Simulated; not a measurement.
Run report: Hf₄B₄, geometry relaxation (part 1 of 2)

System: Hf₄B₄.
Method: RKS r2SCAN-D4/def2-SVP.

The geometry: GFN2-xTB start. Figures and captions count atoms from 1; the log counts them from 0 in places.

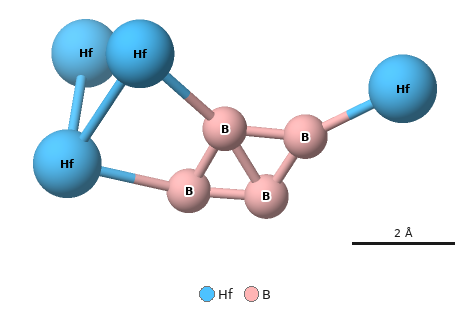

Fig. 1: The structure as given in the input (ball-and-stick view, seen at a tilt). Sticks mark near contacts.

Input:
```yaml
crystal:
  periodic: [false, false, false]
  atoms:
    - {symbol: Hf, position_ang: [-1.657290, -1.633720, -1.737230]}
    - {symbol: Hf, position_ang: [-1.488140, 1.098370, -2.785530]}
    - {symbol: Hf, position_ang: [-2.469400, 0.173110, 0.422250]}
    - {symbol: Hf, position_ang: [1.898810, 1.655090, 2.991040]}
    - {symbol: B, position_ang: [0.096040, -0.033970, 0.365250]}
    - {symbol: B, position_ang: [1.700700, -0.626450, 0.218570]}
    - {symbol: B, position_ang: [0.627970, -1.017200, -0.800210]}
    - {symbol: B, position_ang: [1.291310, 0.384780, 1.325860]}
basis:
  gaussian: {orbitals: def2-SVP}
hamiltonian: {xc: r2scan, dispersion: d4}
scf: {lower_state_search: "off"}
output: {orbitals: {seedname: orbitals}}
relax: {f_tol: 0.02, max_steps: 100}
```

Run on 4 threads of Arm Neoverse V2, 23 GiB of memory available, shared host.

Launch command:
```bash
dft run in.yaml --threads 4 --pin off --events-out ev --progress --plain --max-ram 4787MiB
```

The program's output:
```
Functional definition: r2SCAN
  name "r2SCAN"
  cite "Furness, Kaplan, Ning, Perdew & Sun, J. Phys. Chem. Lett. 11, 8208 (2020) doi:10.1021/acs.jpclett.0c02405"
  cite "Furness, Kaplan, Ning, Perdew & Sun, J. Phys. Chem. Lett. 11, 9248 (2020) doi:10.1021/acs.jpclett.0c03077"
  parent r2scan
  parameter k0 = 0.174
  parameter k1 = 0.065
  parameter a1 = 4.9479
  exchange = r2scan_x(k0 = k0, k1 = k1, a1 = a1)
  correlation = r2scan_c
these checks for a lower state are left out or cut short: stability, starts, cluster_reference, orbital_swaps, neighbouring_geometries, increment
1872 factors; their error is unknown
mean field evaluation 1: about -7828.0277 eV, gradient 1.4e2 eV
mean field evaluation 2: about -6593.0196 eV, gradient 3.7e2 eV
mean field evaluation 4: about -7590.2609 eV, gradient 2.3e2 eV
mean field evaluation 8: about -7907.1608 eV, gradient 4.2e1 eV
mean field evaluation 16: about -7914.5070 eV, gradient 4.8e-3 eV
mean field -7914.50698311 eV, -290.8527669836 hartree, gradient 1.8e-6 eV, S^2 0.000000; 0 other end points of the search recorded, 0 dependent functions left out
the calculation of the forces begins
reference -7914.50699815 eV, -290.8527675364 hartree; 34, 34 occupied and 150, 150 virtual orbitals, 1872 factors
relax step   1: F+E_penalty+E_count = -7914.61182690 eV  Δ(F+E_penalty+E_count) = +0.000e0 eV  max|allowed force component| = 3.924e0 eV/Å  Δτ_max = 0.0000 Å  (90 SCF iters, accepted)
these checks for a lower state are left out or cut short: stability, starts, cluster_reference, orbital_swaps, neighbouring_geometries, increment
1872 factors; their error is unknown
mean field -7916.18791356 eV, -290.9145400384 hartree, gradient 2.5e-6 eV, S^2 0.000000; 0 other end points of the search recorded, 0 dependent functions left out
[... from here on the field's lines of each further geometry are left out, up to the last ...]
relax step   2: F+E_penalty+E_count = -7916.28536660 eV  Δ(F+E_penalty+E_count) = -1.674e0 eV  max|allowed force component| = 1.798e0 eV/Å  Δτ_max = 0.1948 Å  (54 SCF iters, accepted)
relax step   3: F+E_penalty+E_count = -7916.87645860 eV  Δ(F+E_penalty+E_count) = -5.911e-1 eV  max|allowed force component| = 8.744e-1 eV/Å  Δτ_max = 0.1949 Å  (52 SCF iters, accepted)
relax step   4: F+E_penalty+E_count = -7917.24806067 eV  Δ(F+E_penalty+E_count) = -3.716e-1 eV  max|allowed force component| = 7.298e-1 eV/Å  Δτ_max = 0.1902 Å  (55 SCF iters, accepted)
relax step   5: F+E_penalty+E_count = -7917.68873774 eV  Δ(F+E_penalty+E_count) = -4.407e-1 eV  max|allowed force component| = 8.320e-1 eV/Å  Δτ_max = 0.1954 Å  (49 SCF iters, accepted)
relax step   6: F+E_penalty+E_count = -7918.10104690 eV  Δ(F+E_penalty+E_count) = -4.123e-1 eV  max|allowed force component| = 9.527e-1 eV/Å  Δτ_max = 0.1951 Å  (50 SCF iters, accepted)
relax step   7: F+E_penalty+E_count = -7918.48829119 eV  Δ(F+E_penalty+E_count) = -3.872e-1 eV  max|allowed force component| = 1.137e0 eV/Å  Δτ_max = 0.1956 Å  (51 SCF iters, accepted)
relax step   8: F+E_penalty+E_count = -7919.03911922 eV  Δ(F+E_penalty+E_count) = -5.508e-1 eV  max|allowed force component| = 8.335e-1 eV/Å  Δτ_max = 0.1930 Å  (50 SCF iters, accepted)
relax step   9: F+E_penalty+E_count = -7919.63039584 eV  Δ(F+E_penalty+E_count) = -5.913e-1 eV  max|allowed force component| = 1.392e0 eV/Å  Δτ_max = 0.1968 Å  (48 SCF iters, accepted)
relax step  10: F+E_penalty+E_count = -7920.27726569 eV  Δ(F+E_penalty+E_count) = -6.469e-1 eV  max|allowed force component| = 1.145e0 eV/Å  Δτ_max = 0.1956 Å  (50 SCF iters, accepted)
relax step  11: F+E_penalty+E_count = -7920.79726089 eV  Δ(F+E_penalty+E_count) = -5.200e-1 eV  max|allowed force component| = 8.254e-1 eV/Å  Δτ_max = 0.1950 Å  (51 SCF iters, accepted)
relax step  12: F+E_penalty+E_count = -7921.11598463 eV  Δ(F+E_penalty+E_count) = -3.187e-1 eV  max|allowed force component| = 4.936e-1 eV/Å  Δτ_max = 0.1920 Å  (52 SCF iters, accepted)
relax step  13: F+E_penalty+E_count = -7921.24744950 eV  Δ(F+E_penalty+E_count) = -1.315e-1 eV  max|allowed force component| = 6.580e-1 eV/Å  Δτ_max = 0.1956 Å  (54 SCF iters, accepted)
relax step  14: F+E_penalty+E_count = -7921.27823906 eV  Δ(F+E_penalty+E_count) = -3.079e-2 eV  max|allowed force component| = 7.825e-1 eV/Å  Δτ_max = 0.1402 Å  (53 SCF iters, accepted)
relax step  15: F+E_penalty+E_count = -7921.37905629 eV  Δ(F+E_penalty+E_count) = -1.008e-1 eV  max|allowed force component| = 3.710e-1 eV/Å  Δτ_max = 0.1999 Å  (52 SCF iters, accepted)
relax step  16: F+E_penalty+E_count = -7921.47043020 eV  Δ(F+E_penalty+E_count) = -9.137e-2 eV  max|allowed force component| = 5.444e-1 eV/Å  Δτ_max = 0.1959 Å  (53 SCF iters, accepted)
relax step  17: F+E_penalty+E_count = -7921.58460323 eV  Δ(F+E_penalty+E_count) = -1.142e-1 eV  max|allowed force component| = 7.409e-1 eV/Å  Δτ_max = 0.1953 Å  (54 SCF iters, accepted)
relax step  18: F+E_penalty+E_count = -7921.75403123 eV  Δ(F+E_penalty+E_count) = -1.694e-1 eV  max|allowed force component| = 7.149e-1 eV/Å  Δτ_max = 0.1963 Å  (59 SCF iters, accepted)
relax step  19: F+E_penalty+E_count = -7921.96202024 eV  Δ(F+E_penalty+E_count) = -2.080e-1 eV  max|allowed force component| = 6.279e-1 eV/Å  Δτ_max = 0.1958 Å  (58 SCF iters, accepted)
relax step  20: F+E_penalty+E_count = -7921.88958192 eV  Δ(F+E_penalty+E_count) = +7.244e-2 eV  max|allowed force component| = 1.901e0 eV/Å  Δτ_max = 0.1929 Å  (48 SCF iters, rejected (line search))
relax step  21: F+E_penalty+E_count = -7922.09118852 eV  Δ(F+E_penalty+E_count) = -1.292e-1 eV  max|allowed force component| = 3.306e-1 eV/Å  Δτ_max = 0.0929 Å  (52 SCF iters, accepted)
relax step  22: F+E_penalty+E_count = -7922.11712876 eV  Δ(F+E_penalty+E_count) = -2.594e-2 eV  max|allowed force component| = 2.999e-1 eV/Å  Δτ_max = 0.0964 Å  (51 SCF iters, accepted)
relax step  23: F+E_penalty+E_count = -7922.13279051 eV  Δ(F+E_penalty+E_count) = -1.566e-2 eV  max|allowed force component| = 1.672e-1 eV/Å  Δτ_max = 0.0267 Å  (47 SCF iters, accepted)
relax step  24: F+E_penalty+E_count = -7922.14135319 eV  Δ(F+E_penalty+E_count) = -8.563e-3 eV  max|allowed force component| = 2.671e-1 eV/Å  Δτ_max = 0.0762 Å  (54 SCF iters, accepted)
relax step  25: F+E_penalty+E_count = -7922.18147671 eV  Δ(F+E_penalty+E_count) = -4.012e-2 eV  max|allowed force component| = 4.828e-1 eV/Å  Δτ_max = 0.1374 Å  (52 SCF iters, accepted)
relax step  26: F+E_penalty+E_count = -7922.25091796 eV  Δ(F+E_penalty+E_count) = -6.944e-2 eV  max|allowed force component| = 7.361e-1 eV/Å  Δτ_max = 0.1714 Å  (50 SCF iters, accepted)
relax step  27: F+E_penalty+E_count = -7922.24740212 eV  Δ(F+E_penalty+E_count) = +3.516e-3 eV  max|allowed force component| = 1.109e0 eV/Å  Δτ_max = 0.1887 Å  (49 SCF iters, rejected (line search))
relax step  28: F+E_penalty+E_count = -7922.37677278 eV  Δ(F+E_penalty+E_count) = -1.259e-1 eV  max|allowed force component| = 2.916e-1 eV/Å  Δτ_max = 0.0919 Å  (41 SCF iters, accepted)
relax step  29: F+E_penalty+E_count = -7922.39907992 eV  Δ(F+E_penalty+E_count) = -2.231e-2 eV  max|allowed force component| = 1.571e-1 eV/Å  Δτ_max = 0.0911 Å  (41 SCF iters, accepted)
relax step  30: F+E_penalty+E_count = -7922.40650632 eV  Δ(F+E_penalty+E_count) = -7.426e-3 eV  max|allowed force component| = 8.804e-2 eV/Å  Δτ_max = 0.0399 Å  (40 SCF iters, accepted)
relax step  31: F+E_penalty+E_count = -7922.40751348 eV  Δ(F+E_penalty+E_count) = -1.007e-3 eV  max|allowed force component| = 3.070e-2 eV/Å  Δτ_max = 0.0087 Å  (39 SCF iters, accepted)
relax step  32: F+E_penalty+E_count = -7922.40760137 eV  Δ(F+E_penalty+E_count) = -8.789e-5 eV  max|allowed force component| = 4.904e-2 eV/Å  Δτ_max = 0.0177 Å  (38 SCF iters, accepted)
the calculation of the forces begins
reference -7922.33147095 eV, -291.1403116084 hartree; 34, 34 occupied and 150, 150 virtual orbitals, 1872 factors
relax step  33: F+E_penalty+E_count = -7922.40801448 eV  Δ(F+E_penalty+E_count) = -4.131e-4 eV  max|allowed force component| = 2.019e-2 eV/Å  Δτ_max = 0.0072 Å  (40 SCF iters, accepted)
these checks for a lower state are left out or cut short: stability, starts, cluster_reference, orbital_swaps, neighbouring_geometries, increment
1872 factors; their error is unknown
mean field -7922.33150354 eV, -291.1403128060 hartree, gradient 2.3e-6 eV, S^2 0.000000; 0 other end points of the search recorded, 0 dependent functions left out
the calculation of the forces begins
reference -7922.33151642 eV, -291.1403132794 hartree; 34, 34 occupied and 150, 150 virtual orbitals, 1872 factors
relax step  34: F+E_penalty+E_count = -7922.40806326 eV  Δ(F+E_penalty+E_count) = -4.878e-5 eV  max|allowed force component| = 4.366e-3 eV/Å  Δτ_max = 0.0019 Å  (34 SCF iters, accepted)
```

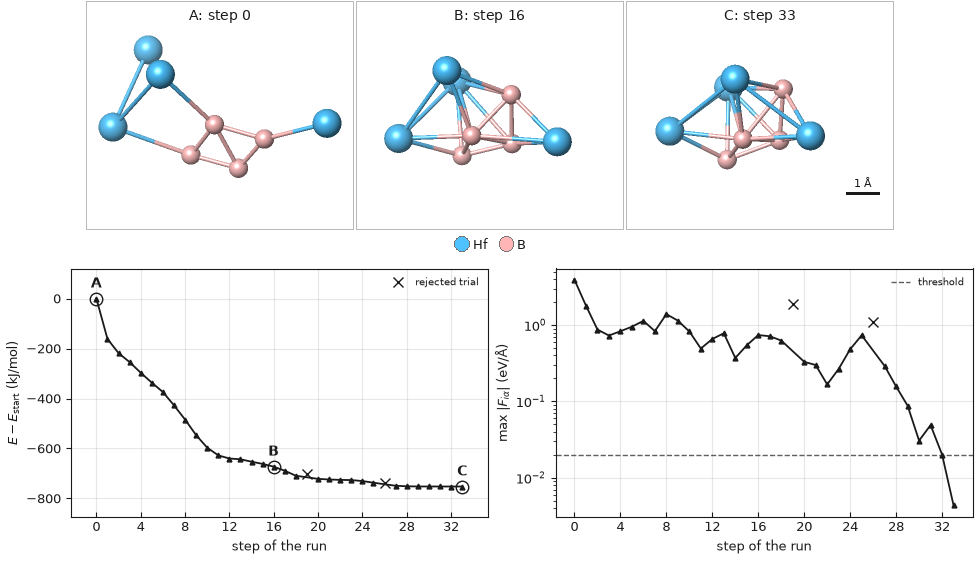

Fig. 2: Frames of the relaxation (ball-and-stick view, seen at a tilt) above the curves, on which the letters mark them (the first geometry is step 0 here and step 1 in the log).

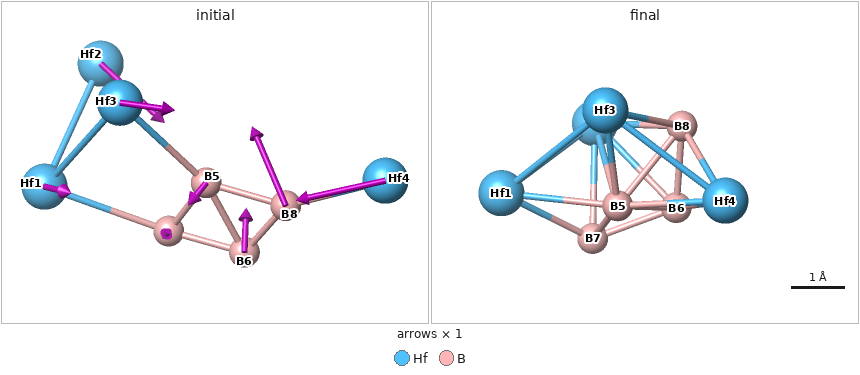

Fig. 3: Before (left) and after (right) the relaxation, at one scale (ball-and-stick view, seen at a tilt). The pink arrows give the displacements, at true length. Over 33 geometry steps the energy falls by 752.2 kJ/mol. Largest force component: 3.9 eV/Å at the start, 0.0044 eV/Å at the end. The line search rejected the trial steps at points 19, 26 (counted from 0) and went back. The largest move after the best rigid fit is that of Hf4, 1.76 Å. By element the largest moves are Hf 1.76 Å, B 1.74 Å. Among the contacts that change: Hf2–B8 5.014 → 2.241 Å, Hf3–Hf4 5.280 → 2.883 Å, Hf2–B6 4.708 → 2.357 Å, Hf3–B8 3.874 → 2.318 Å. New bonds form: Hf2–B5 (3.70 → 2.58 Å), Hf2–B6 (4.71 → 2.36 Å), Hf2–B7 (3.59 → 2.26 Å), Hf2–B8 (5.01 → 2.24 Å). Among the angles that change: Hf4–B8–B5 145.5° → 65.0°, Hf4–B8–B6 148.2° → 74.4°, Hf3–B5–B8 135.6° → 65.8°. (Atoms are counted from 1 in the order of the input.)

```
Total energy: -7922.40807614 eV, -291.1431267971 hartree
Atom 0 at    -1.346947    -1.649592    -1.051486 Å, force     0.000278    -0.004366    -0.002417 eV/Å
Atom 1 at    -0.268708     0.855189    -1.744067 Å, force     0.000999     0.000553     0.001431 eV/Å
Atom 2 at    -1.771218     0.324210     1.138050 Å, force     0.000160     0.002776     0.002975 eV/Å
Atom 3 at     0.912084     0.398191     2.190991 Å, force    -0.003706     0.003805    -0.002406 eV/Å
Atom 4 at     0.091671    -0.625421     0.343940 Å, force    -0.000991    -0.000113     0.000889 eV/Å
Atom 5 at     1.389354     0.314729    -0.158722 Å, force     0.003080    -0.000365    -0.001634 eV/Å
Atom 6 at     0.846085    -1.005521    -1.110723 Å, force    -0.001256     0.000549    -0.003201 eV/Å
Atom 7 at     0.147678     1.388225     0.392017 Å, force     0.001435    -0.002838     0.004362 eV/Å
Dipole moment:    -0.560274     0.013134     0.279943 e Å
Checks for a lower state left out: stability, starts, cluster_reference, orbital_swaps, neighbouring_geometries, increment
```

Trajectory as extended XYZ (Å, eV, eV/Å), 34 frames, from step=1 to step=34:
```
8
Properties=species:S:1:pos:R:3:forces:R:3 step=1 energy=-7914.61183
Hf   -1.6573   -1.6337   -1.7372    2.0835   2.2569   0.9636
Hf   -1.4881    1.0984   -2.7855   -0.2955  -1.8192   2.1665
Hf   -2.4694    0.1731    0.4223    1.9437   0.2734  -1.7583
Hf    1.8988    1.6551    2.9910   -0.1690  -0.3584  -0.4670
B     0.0960   -0.0340    0.3653   -3.0461  -0.0482   0.0794
B     1.7007   -0.6264    0.2186    0.4598   0.3487   0.2617
B     0.6280   -1.0172   -0.8002   -2.2900  -2.4461  -3.9241
B     1.2913    0.3848    1.3259    1.3136   1.7930   2.6781
8
Properties=species:S:1:pos:R:3:forces:R:3 step=2 energy=-7916.28537
Hf   -1.5137   -1.5283   -1.6584    0.6666  -0.2881   0.0795
Hf   -1.5003    1.0184   -2.6515    0.0726  -0.5455   1.5630
Hf   -2.3430    0.2012    0.3173    0.6501   1.0092  -0.5334
Hf    1.8911    1.6427    2.9736   -0.0439  -0.1140  -0.1449
B     0.0210   -0.0677    0.3660   -1.5937  -0.2314  -0.1504
B     1.6349   -0.6070    0.1810   -0.2314   0.3731   0.1356
B     0.5446   -1.0642   -0.8687   -0.0126  -0.7666  -1.7979
B     1.2655    0.4048    1.3407    0.4922   0.5633   0.8485
8
Properties=species:S:1:pos:R:3:forces:R:3 step=3 energy=-7916.87646
Hf   -1.4461   -1.5859   -1.6368   -0.4681  -0.3864   0.4525
Hf   -1.4637    0.9659   -2.4674    0.5519   0.0267   0.6083
Hf   -2.2983    0.3251    0.2814    0.0124   0.2103  -0.0680
Hf    1.8751    1.6320    2.9638    0.0090  -0.0269  -0.0278
B    -0.0400   -0.1049    0.3295   -0.3842  -0.2953  -0.4515
B     1.5944   -0.5779    0.1550   -0.4390   0.2775  -0.1511
B     0.5552   -1.0714   -0.9664    0.8744   0.1371  -0.4364
B     1.2233    0.4171    1.3409   -0.1564   0.0570   0.0741
8
Properties=species:S:1:pos:R:3:forces:R:3 step=4 energy=-7917.24806
Hf   -1.4610   -1.6252   -1.5428    0.0494  -0.0424   0.3390
Hf   -1.3300    0.9513   -2.3329    0.7298  -0.1843   0.3700
Hf   -2.3068    0.3580    0.2855   -0.3308   0.2251   0.5428
Hf    1.8543    1.6194    2.9433    0.0056  -0.0550  -0.0620
B    -0.0825   -0.1341    0.2628    0.0136  -0.2891  -0.7187
B     1.5690   -0.5329    0.1140   -0.3575   0.1207  -0.3869
B     0.5970   -1.0586   -1.0530    0.3921   0.1664  -0.0512
B     1.1600    0.4220    1.3231   -0.5021   0.0585  -0.0330
8
Properties=species:S:1:pos:R:3:forces:R:3 step=5 energy=-7917.68874
Hf   -1.4517   -1.6446   -1.4561    0.3862  -0.1584   0.2496
Hf   -1.1756    0.9281   -2.2156    0.6602  -0.2609   0.8319
Hf   -2.3385    0.3909    0.3539    0.1439   0.3230   0.3331
Hf    1.8345    1.5976    2.9136   -0.0437  -0.1393  -0.1742
B    -0.1228   -0.1493    0.1615   -0.0534  -0.0991  -0.6831
B     1.5421   -0.4868    0.0696   -0.2807  -0.0936  -0.4924
B     0.6442   -1.0645   -1.1224    0.0059   0.2345   0.0300
B     1.0678    0.4286    1.2956   -0.8184   0.1939  -0.0949
8
Properties=species:S:1:pos:R:3:forces:R:3 step=6 energy=-7918.10105
Hf   -1.4267   -1.6734   -1.3957    0.1981  -0.3768   0.2909
Hf   -1.0364    0.8986   -2.0821    0.4571   0.0311   0.6146
Hf   -2.3393    0.4285    0.4162    0.5976   0.2407  -0.0249
Hf    1.8140    1.5728    2.8781   -0.0860  -0.2003  -0.2575
B    -0.1627   -0.1501    0.0663    0.0121  -0.1856   0.1223
B     1.5067   -0.4569    0.0356   -0.1974  -0.1207  -0.3870
B     0.6728   -1.0655   -1.1809   -0.0288   0.4265  -0.0329
B     0.9715    0.4461    1.2625   -0.9527   0.1851  -0.3255
8
Properties=species:S:1:pos:R:3:forces:R:3 step=7 energy=-7918.48829
Hf   -1.3950   -1.7341   -1.3285    0.0074  -0.0489   0.3338
Hf   -0.8984    0.8831   -1.9443    0.3660   0.3749  -0.4111
Hf   -2.2752    0.4903    0.4517    0.4991   0.0074   0.0831
Hf    1.7873    1.5335    2.8178   -0.0950  -0.2296  -0.3402
B    -0.2114   -0.2190    0.0373    0.0899  -0.5932   1.1374
B     1.4630   -0.4369    0.0100    0.0036   0.2007  -0.1561
B     0.6874   -1.0032   -1.2523    0.0253   0.2553  -0.2091
B     0.8423    0.4863    1.2083   -0.8963   0.0334  -0.4379
8
Properties=species:S:1:pos:R:3:forces:R:3 step=8 energy=-7919.03912
Hf   -1.3896   -1.7648   -1.2636   -0.3243   0.2185   0.0498
Hf   -0.7230    0.8907   -1.8833    0.3870   0.2300   0.0437
Hf   -2.1874    0.5409    0.5115    0.3174  -0.0840   0.0226
Hf    1.7549    1.4803    2.7263   -0.1139  -0.2200  -0.4947
B    -0.2642   -0.3933    0.1015    0.6247  -0.6631   0.8108
B     1.4345   -0.3422   -0.0396   -0.1125   0.4853   0.1285
B     0.6961   -0.9393   -1.3030    0.0550  -0.0239  -0.0588
B     0.6786    0.5277    1.1502   -0.8335   0.0573  -0.5020
8
Properties=species:S:1:pos:R:3:forces:R:3 step=9 energy=-7919.63040
Hf   -1.4314   -1.7326   -1.2639   -0.4972   0.0702  -0.2401
Hf   -0.5625    0.9178   -1.7854    0.4432   0.2106   0.6014
Hf   -2.1093    0.5295    0.5528   -0.1083   0.1447   0.1595
Hf    1.7337    1.4485    2.6017   -0.1284  -0.2422  -0.6624
B    -0.2755   -0.5738    0.1790    1.3922  -0.3897   0.3146
B     1.4156   -0.2357   -0.0638   -0.5170   0.4476   0.1058
B     0.7115   -0.9437   -1.3029    0.2374  -0.1708   0.4497
B     0.5177    0.5900    1.0827   -0.8218  -0.0703  -0.7286
```

The r2SCAN-D4/def2-SVP relaxation behind this (8 atoms in its input) needed 5.9 min of wall time on 4 threads of Arm Neoverse V2. The machine was shared, so the time is rough. The program was a development build.
